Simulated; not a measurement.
# Formation energy of Cl_i in LiCl

A Cl interstitial, placed in a void with 8 neighbours (Cl_i) in LiCl (Fm3̄m), in a supercell of 54 atoms. The total energies were computed with PBE. Formation energies are given under Cl-rich conditions. The solid line is the lowest formation energy, dotted lines continue each charge state, and the slope is the charge.

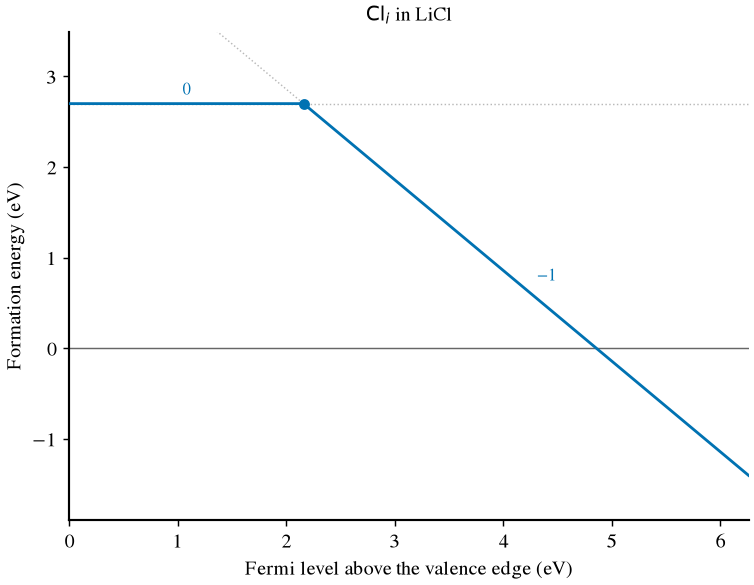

From the valence edge to the conduction edge the lowest charge state goes 0 → −1. The transition level is ε(0/−1) = 2.16 eV, counted from the valence edge. The formation energy is negative above about 4.9 eV; the crystal would take up the defect until the Fermi level leaves that range.

Charge states from 0 to −1 were run. Only this site was run; in some charge states another one may be lower. The corrections for finite cell size reach 0.04 eV. The gap of 6.26 eV is that of PBE, which is as a rule too small; with a hybrid functional levels can move by an eV or more too. Each limit is set by that element alone; where another compound of these elements is stable, the true range is narrower.

Measured cost of this study's runs, whether or not they are used above, all on 4 threads of Arm Neoverse V2, shared host:

| run | level | formula | atoms | charge | k-mesh | cutoff | wall time |
| --- | --- | --- | --- | --- | --- | --- | --- |
| relaxation of atoms | PBE | Li27Cl28 | 55 | -1 | 1×1×1 | 420 eV | 17 s |
| relaxation of atoms | PBE, spin-polarised | Li27Cl28 | 55 | 0 | 1×1×1 | 420 eV | 80 s |
| SCF and bands | PBE | LiCl | 2 | 0 | 3×3×3 | 420 eV | 0.54 s |
| SCF, from a saved state | PBE | Li27Cl28 | 55 | -1 | 2×2×2 | 420 eV | 54 s |
| SCF, from a saved state | PBE, spin-polarised | Li27Cl28 | 55 | 0 | 2×2×2 | 420 eV | 2.1 min |
| SCF and fields at the nuclei, from a saved state | PBE, spin-polarised | Li27Cl28 | 55 | 0 | 2×2×2 | 420 eV | 1.9 min |
| SCF and bands | PBE | LiCl | 2 | 0 | 6×6×6 | 420 eV | 0.76 s |
| place-levels (post-processing) | PBE | Li27Cl28 | 55 | 0 | – | – | 0.18 s |

Each time is that of one step. Some steps read the files of earlier runs, which need not all be listed here.
